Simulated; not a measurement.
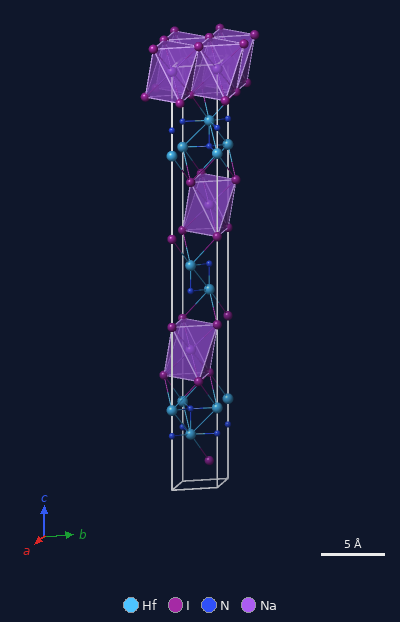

Fig. 1: The starting structure (polyhedral view of the cell 3 times as large as that of the calculation, set on its symmetry axes, seen slightly off an axis; polyhedra are completed across the faces of the cell).

**Geometry relaxation of NaHf₂I₂N₂ (part 1 of 2)**

The run: geometry relaxation of NaHf₂I₂N₂ (R-3m, 7 atoms in the cell). Method and program: DFT PBE+D3(BJ), scalar-relativistic, plane waves, PAW, no spin polarisation.

The structure derives from a Materials Project entry. It belongs to a series of runs on one base structure; here: 1 Na put on empty site 1 of 1 host cells, relaxed.

## Input
```yaml
crystal:
  lattice:
    - [1.8837012463, 1.0875554216, 11.4490931378]
    - [-1.8837012463, 1.0875554216, 11.4490931378]
    - [0.0, -2.1751108432, 11.4490931378]
  atoms:
    - { symbol: Hf, position: [0.7896182711, 0.7896182711, 0.7896182711] }
    - { symbol: Hf, position: [0.1884901587, 0.1884901587, 0.1884901587] }
    - { symbol: I, position: [0.38493313, 0.38493313, 0.38493313] }
    - { symbol: I, position: [0.5931752999, 0.5931752999, 0.5931752999] }
    - { symbol: "N", position: [0.1279210078, 0.1279210078, 0.1279210078] }
    - { symbol: "N", position: [0.8501874221, 0.8501874221, 0.8501874221] }
    - { symbol: Na, position: [-0.0109457851, -0.0109457851, -0.0109457851] }
basis:
  ecutwfc: 420
kpoints:
  mp_grid: { grid: [12, 12, 12] }
hamiltonian:
  xc: pbe
  dispersion: d3bj
scf:
  occupations: { method: gaussian, width: 0.1 }
output:
  forces: true
  stress: true
  eigenvalues: true
  write_density: true
  write_potential: true
  elf: true
  volumetric_format: npy
relax:
  adjacent_minimum: "off"
  f_tol: 0.025
  max_steps: 70
  cell: { stress_tol: 0.12 }
```

Machine: 2 threads of Arm Neoverse V2, 24 GiB of memory available, shared host.

Run as:
```bash
dft run input.yaml --threads 2 --pin off --max-ram 5120MiB --backend cpu --events-out ev --progress --plain --runs-dir out
```

## The program's output
```
basis.fft_grid_basis auto: the FFT boxes are laid along the combinations [[1, -1, 0], [0, 1, 0], [0, -1, 1]] of the cell's own vectors, 3.767, 11.654 and 3.767 Å long. The dense box has 27×80×27 points. Along the cell's own vectors, as sized, it would have 80×80×80, 8.78 times as many. Of the 12 symmetry operations that the crystal satisfies within crystal.symmetry.tolerance (time reversal apart; of a slab, those that keep its plane) the dense box along the cell's own vectors carries 12, and the one as laid loses 8 of those. basis.fft_grid_basis: typed keeps the cell's own vectors: state it where this run's energies or levels are differenced outside the engine with another run's, or held beside a run that keeps those vectors. Those combinations have planes normal to reciprocal vector 3, as the cell's own vectors have. Each planar average written beside output.write_density, output.write_potential has a row for each plane of the box: 27. The volumetric files lie along those combinations, not along the cell's own vectors: a cube or XSF file states them, and fields.json those of NumPy files.
Engine: dft, aarch64-unknown-linux-gnu
Pseudopotentials: kind: paw
Pseudopotential: Hf, paw, valence charge 26, recommended cutoff 420 eV (normal), Hf.paw
Pseudopotential: I, paw, valence charge 17, recommended cutoff 420 eV (normal), I.paw
Pseudopotential: N, paw, valence charge 5, recommended cutoff 420 eV (normal), N.paw
Pseudopotential: Na, paw, valence charge 9, recommended cutoff 420 eV (normal), Na.paw
Functional definition: PBE
  parameter kappa = 0.804
  parameter beta = 0.06672455060314922
  exchange = pbe_x(kappa = kappa, mu = beta*pi^2/3)
  correlation = pbe_c(beta = beta)
Crystal: 7 atoms, lattice volume = 140.730 Å³
Basis set: ecut = 420 eV, 2769 PW (Γ), FFT grids on a1−a2, a2, −a2+a3, exchange–correlation on 54×160×54 points (8 copies of the dense FFT grid, shifted against one another)
Bands: 63, of which v1, the nominal top of the filled ones, is band 53 counted from 1 (52 counted from 0)
Symmetry: 12 space group operations
Space group: R-3m (ITA 166), of the structure as read, at distance tolerance 5.2e-5 Å
k-points: 189 of 1728
Non-local potential: Hf, projectors of the file, l = 0: 3, l = 1: 2, l = 2: 2, l = 3: 3
Non-local potential: I, projectors of the file, l = 0: 2, l = 1: 2, l = 2: 2, l = 3: 2
Non-local potential: N, projectors of the file, l = 0: 2, l = 1: 2, l = 2: 1
Non-local potential: Na, projectors of the file, l = 0: 3, l = 1: 2, l = 2: 1
PAW form: soft (Blöchl's): semilocal exchange-correlation on the pseudo side does not see the compensation charge
PAW one-centre angular grid: Hf, 590 points (default); XC on 64 Gauss nodes
PAW one-centre angular grid: I, 590 points (default); XC on 64 Gauss nodes
PAW one-centre angular grid: N, 110 points (default); XC on 64 Gauss nodes
PAW one-centre angular grid: Na, 110 points (default); XC on 64 Gauss nodes
Initial density: superposition of atomic densities (neutral atoms: chi_scale 0, normalization atom), corrected by the library's trained network
Initial wavefunctions: pseudopotential atomic-orbital guess
Functional: x = pbe(κ = 0.804, μ = 0.2195149727645171), c = pbe(β = 0.06672455060314922)
SCF iter   1: F=—  HF=-48733.368033 eV  |F-HF|=—  |Δ(HF+E_count)|=         —  Δρ=6.67e-3  dr2=5.15e-1  ethr=1.77e-3  ⟨swp⟩=6.3  Hψ=42181  notcnv=0
preconditioner: auto → LDOS  [metal: Δε(μ)=0.008 eV  Ē_g=13.931 eV  σ=0.100 eV  W_gap=0.05  n_scr=44 (ndim 8)  ℏωp=25.6 eV  f_vac=0.050  D(μ)=2.13/eV (n_scr^D=6)  β→1.0]
SCF iter   2: F=—  HF=-48733.307416 eV  |F-HF|=—  |Δ(HF+E_count)|=   6.06e-2  Δρ=4.78e-3  dr2=2.44e-1  ethr=4.90e-4  ⟨swp⟩=3.0  Hψ=19501  notcnv=0  defer=668
SCF iter   3: F=—  HF=-48733.273656 eV  |F-HF|=—  |Δ(HF+E_count)|=   3.38e-2  Δρ=1.88e-3  dr2=1.22e-2  ethr=2.32e-4  ⟨swp⟩=2.3  Hψ=16496  notcnv=0  defer=665
SCF iter   4: F=—  HF=-48733.272070 eV  |F-HF|=—  |Δ(HF+E_count)|=   1.59e-3  Δρ=6.28e-4  dr2=5.99e-4  ethr=1.16e-5  ⟨swp⟩=2.1  Hψ=22612  notcnv=0  defer=601
SCF iter   5: F=—  HF=-48733.272071 eV  |F-HF|=—  |Δ(HF+E_count)|=   1.40e-6  Δρ=1.69e-4  dr2=4.06e-5  ethr=5.70e-7  ⟨swp⟩=2.0  Hψ=20665  notcnv=0  defer=601
SCF iter   6: F=—  HF=-48733.272051 eV  |F-HF|=—  |Δ(HF+E_count)|=   2.01e-5  Δρ=6.77e-5  dr2=5.04e-6  ethr=3.86e-8  ⟨swp⟩=2.0  Hψ=21308  notcnv=0  defer=601
SCF iter   7: F=—  HF=-48733.272049 eV  |F-HF|=—  |Δ(HF+E_count)|=   2.83e-6  Δρ=2.41e-5  dr2=9.23e-7  ethr=4.80e-9  ⟨swp⟩=2.0  Hψ=21139  notcnv=0  defer=601
SCF iter   8: F=-48733.272049 eV  HF=-48733.272049 eV  |F-HF|=6.69e-10  |Δ(HF+E_count)|=   3.72e-7  Δρ=7.89e-6  dr2=9.74e-8  ethr=9.52e-11  ⟨swp⟩=14.5  Hψ=97168  notcnv=0
SCF 1 converged in 8 iterations: F = -48733.272049 eV  dr2 = 9.74e-8
  greatest PAW one-centre occupation: 0.999 electrons in one spin orbital (limit 2), on the Na atom at site 6 (counted from 0), in its partial waves of l = 0
relax step   1: F+E_penalty+E_count = -48733.27204894 eV  Δ(F+E_penalty+E_count) = +0.000e0 eV  max|allowed force component| = 1.405e-1 eV/Å  Δτ_max = 0.0000 Å  P = +0.184 GPa  Ω = 140.730 Å³  (8 SCF iters, dr2 threshold 1.00e-7 eV, accepted)
Crystal: 7 atoms, lattice volume = 140.935 Å³
Basis set: ecut = 420 eV, 2781 PW (Γ), FFT grids on a1−a2, a2, −a2+a3, exchange–correlation on 54×160×54 points (8 copies of the dense FFT grid, shifted against one another)
Initial density: handed on by an earlier stage of this run
Initial wavefunctions: those handed on with the density
iter 1 solved again at ethr=5.86e-6 eV; its pass at ethr=3.10e-3 eV (dr2=6.15e-3 eV) is discarded
SCF iter   1: F=—  HF=-48733.274888 eV  |F-HF|=—  |Δ(HF+E_count)|=         —  Δρ=9.26e-4  dr2=6.41e-3  ethr=5.86e-6  ⟨swp⟩=2.0  Hψ=52584  notcnv=0
preconditioner: auto → LDOS  [metal: Δε(μ)=0.018 eV  Ē_g=12.476 eV  σ=0.100 eV  W_gap=0.10  n_scr=44 (ndim 8)  ℏωp=24.4 eV  f_vac=0.052  D(μ)=2.58/eV (n_scr^D=6)  β→1.0]
SCF iter   2: F=—  HF=-48733.274317 eV  |F-HF|=—  |Δ(HF+E_count)|=   5.71e-4  Δρ=9.22e-4  dr2=1.41e-3  ethr=5.86e-6  ⟨swp⟩=2.0  Hψ=19645  notcnv=0
SCF iter   3: F=—  HF=-48733.273926 eV  |F-HF|=—  |Δ(HF+E_count)|=   3.91e-4  Δρ=2.22e-4  dr2=3.12e-4  ethr=1.34e-6  ⟨swp⟩=2.0  Hψ=21276  notcnv=0
SCF iter   4: F=—  HF=-48733.273871 eV  |F-HF|=—  |Δ(HF+E_count)|=   5.47e-5  Δρ=6.88e-5  dr2=5.98e-5  ethr=2.97e-7  ⟨swp⟩=1.6  Hψ=12080  notcnv=0
SCF iter   5: F=—  HF=-48733.273865 eV  |F-HF|=—  |Δ(HF+E_count)|=   5.66e-6  Δρ=2.81e-5  dr2=1.84e-6  ethr=5.69e-8  ⟨swp⟩=2.3  Hψ=15610  notcnv=0
SCF iter   6: F=-48733.273865 eV  HF=-48733.273865 eV  |F-HF|=7.55e-9  |Δ(HF+E_count)|=   4.04e-7  Δρ=8.16e-6  dr2=1.31e-7  ethr=6.67e-10  ⟨swp⟩=12.4  Hψ=108655  notcnv=0
SCF 2 converged in 6 iterations: F = -48733.273865 eV  dr2 = 1.31e-7
relax step   2: F+E_penalty+E_count = -48733.27386481 eV  Δ(F+E_penalty+E_count) = -1.816e-3 eV  max|allowed force component| = 8.509e-2 eV/Å  Δτ_max = 0.0032 Å  P = -0.029 GPa  Ω = 140.935 Å³  energy of the carried Pulay correction = -2.197e-4 eV  (6 SCF iters, dr2 threshold 7.00e-7 eV, accepted)
Crystal: 7 atoms, lattice volume = 140.801 Å³
iter 1 solved again at ethr=6.03e-7 eV; its pass at ethr=3.10e-3 eV (dr2=6.33e-4 eV) is discarded
SCF iter   1: F=—  HF=-48733.274981 eV  |F-HF|=—  |Δ(HF+E_count)|=         —  Δρ=7.16e-4  dr2=7.17e-4  ethr=6.03e-7  ⟨swp⟩=3.0  Hψ=53557  notcnv=0
preconditioner: auto → LDOS  [metal: Δε(μ)=0.002 eV  Ē_g=13.922 eV  σ=0.100 eV  W_gap=0.01  n_scr=44 (ndim 8)  ℏωp=25.6 eV  f_vac=0.052  D(μ)=2.51/eV (n_scr^D=6)  β→1.0]
SCF iter   2: F=—  HF=-48733.274955 eV  |F-HF|=—  |Δ(HF+E_count)|=   2.54e-5  Δρ=5.55e-4  dr2=6.79e-4  ethr=6.03e-7  ⟨swp⟩=2.7  Hψ=22236  notcnv=0
SCF iter   3: F=—  HF=-48733.274782 eV  |F-HF|=—  |Δ(HF+E_count)|=   1.74e-4  Δρ=8.04e-5  dr2=1.13e-5  ethr=6.03e-7  ⟨swp⟩=2.0  Hψ=21235  notcnv=0
SCF iter   4: F=—  HF=-48733.274748 eV  |F-HF|=—  |Δ(HF+E_count)|=   3.38e-5  Δρ=2.37e-5  dr2=9.45e-7  ethr=1.08e-8  ⟨swp⟩=2.0  Hψ=21296  notcnv=0
SCF iter   5: F=-48733.274747 eV  HF=-48733.274748 eV  |F-HF|=4.52e-7  |Δ(HF+E_count)|=   1.11e-7  Δρ=1.21e-5  dr2=3.75e-7  ethr=4.31e-10  ⟨swp⟩=11.6  Hψ=107401  notcnv=0
SCF 3 converged in 5 iterations: F = -48733.274747 eV  dr2 = 3.75e-7
relax step   3: F+E_penalty+E_count = -48733.27474745 eV  Δ(F+E_penalty+E_count) = -8.826e-4 eV  max|allowed force component| = 1.671e-2 eV/Å  Δτ_max = 0.0050 Å  P = +0.055 GPa  Ω = 140.801 Å³  energy of the carried Pulay correction = -7.584e-5 eV  (5 SCF iters, dr2 threshold 4.52e-7 eV, accepted)
Initial wavefunctions: pseudopotential atomic-orbital guess (no wavefunctions were taken with the density)
iter 1 solved again at ethr=1.56e-7 eV; its pass at ethr=3.10e-3 eV (dr2=1.64e-4 eV) is discarded
SCF iter   1: F=—  HF=-48733.274562 eV  |F-HF|=—  |Δ(HF+E_count)|=         —  Δρ=1.27e-4  dr2=1.08e-6  ethr=1.56e-7  ⟨swp⟩=3.4  Hψ=73682  notcnv=0
preconditioner: auto → LDOS  [metal: Δε(μ)=0.001 eV  Ē_g=13.920 eV  σ=0.100 eV  W_gap=0.01  n_scr=44 (ndim 8)  ℏωp=25.6 eV  f_vac=0.052  D(μ)=2.51/eV (n_scr^D=6)  β→1.0]
SCF iter   2: F=—  HF=-48733.274841 eV  |F-HF|=—  |Δ(HF+E_count)|=   2.79e-4  Δρ=1.39e-5  dr2=2.50e-7  ethr=1.02e-9  ⟨swp⟩=2.0  Hψ=21913  notcnv=0
SCF iter   3: F=—  HF=-48733.274840 eV  |F-HF|=—  |Δ(HF+E_count)|=   1.23e-6  Δρ=9.34e-6  dr2=5.18e-8  ethr=2.38e-10  ⟨swp⟩=2.0  Hψ=21856  notcnv=0
SCF iter   4: F=—  HF=-48733.274841 eV  |F-HF|=—  |Δ(HF+E_count)|=   9.60e-7  Δρ=2.96e-6  dr2=1.03e-8  ethr=4.94e-11  ⟨swp⟩=2.0  Hψ=21702  notcnv=0
SCF iter   5: F=—  HF=-48733.274841 eV  |F-HF|=—  |Δ(HF+E_count)|=   6.65e-8  Δρ=6.65e-7  dr2=7.03e-10  ethr=9.83e-12  ⟨swp⟩=2.0  Hψ=21271  notcnv=0
SCF iter   6: F=-48733.274841 eV  HF=-48733.274841 eV  |F-HF|=2.98e-10  |Δ(HF+E_count)|=   1.76e-9  Δρ=2.24e-7  dr2=6.02e-11  ethr=1.00e-12  ⟨swp⟩=8.1  Hψ=66211  notcnv=0
SCF 4 converged in 6 iterations: F = -48733.274841 eV  dr2 = 6.02e-11
relax step   4: F+E_penalty+E_count = -48733.27484069 eV  Δ(F+E_penalty+E_count) = -9.325e-5 eV  max|allowed force component| = 1.683e-2 eV/Å  Δτ_max = 0.0000 Å  P = +0.057 GPa  Ω = 140.801 Å³  stress off target by 6.03e-2 GPa  SCF on the basis re-selected at this cell (its energy is not comparable with the rows above)  (6 SCF iters)
```

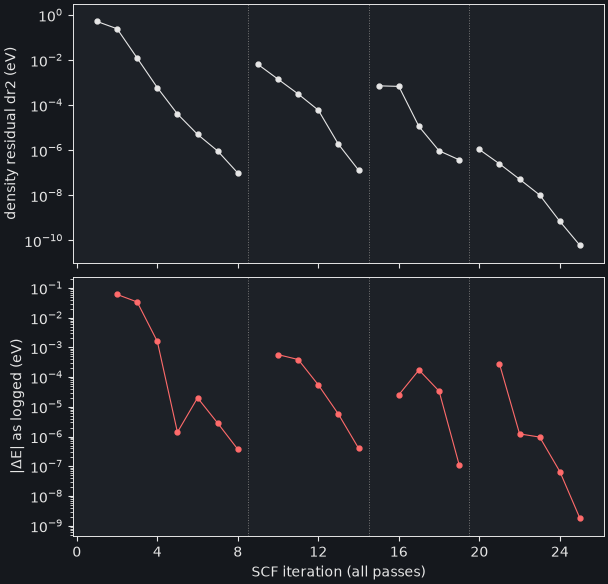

Fig. 2: Convergence of the self-consistent field: density residual dr2 and size of the energy change against the SCF iteration. The dotted lines part the SCF passes of the relaxation: geometry steps, rejected trials and re-solves on a re-selected basis. The passes take 8, 6, 5 and 6 iterations.

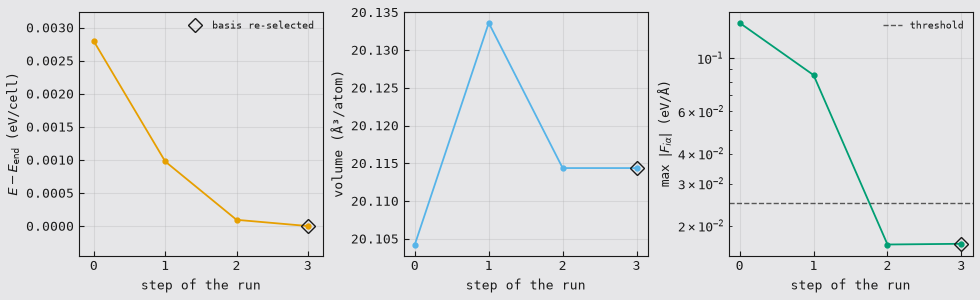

Fig. 3: Progress of the relaxation, step by step (the first geometry is step 0 here and step 1 in the log).

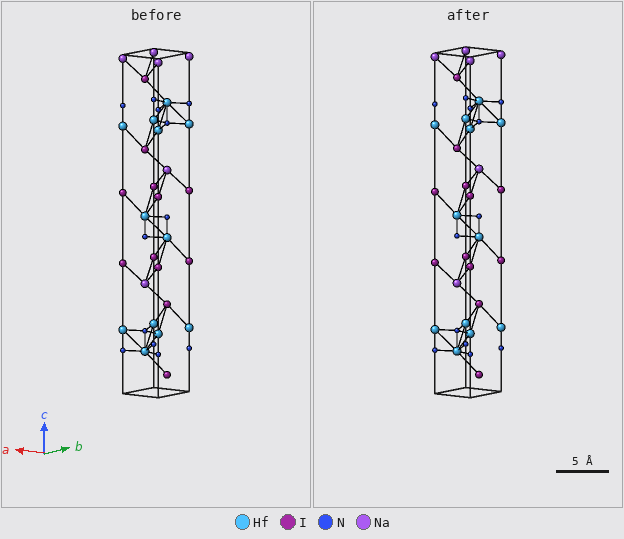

Fig. 4: Before (left) and after (right) the relaxation, at one scale (ball-and-stick view of the cell 3 times as large as that of the calculation, set on its symmetry axes, seen at an oblique angle). The largest moves relative to the cell, 0.008 Å, are those of I3 and I4. By element the largest moves are I 0.008 Å, N 0.003 Å, Hf 0.002 Å. Na stays in place. The drawn cell changes as follows: a = b 3.767 → 3.759 Å (−0.2 %), c 34.347 → 34.522 Å (+0.5 %); the volume changes by +0.1 %. Among the contacts that change: Hf1–N6 2.080 → 2.096 Å, I3–Na7 3.057 → 3.067 Å, Hf1–Hf2 3.130 → 3.138 Å, Hf1–N5 2.182 → 2.177 Å. The space group stays R-3m (No. 166). After 2 geometry steps the energy has fallen by 2.7 meV per cell of the calculation. Largest force component: 0.14 eV/Å at the start, 0.017 eV/Å at the end. Pressure: 0.18 GPa at the start and 0.06 GPa at the end. A last SCF at the same geometry on a re-selected plane-wave basis shifts the energy by −0.1 meV per cell of the calculation. (Atoms are counted from 1 in the order of the input.)

Run time: the PBE+D3(BJ) cell relaxation behind this (7 atoms in its input) took 3.4 min on 2 threads of Arm Neoverse V2. The machine was shared with other jobs. The program was a development build.
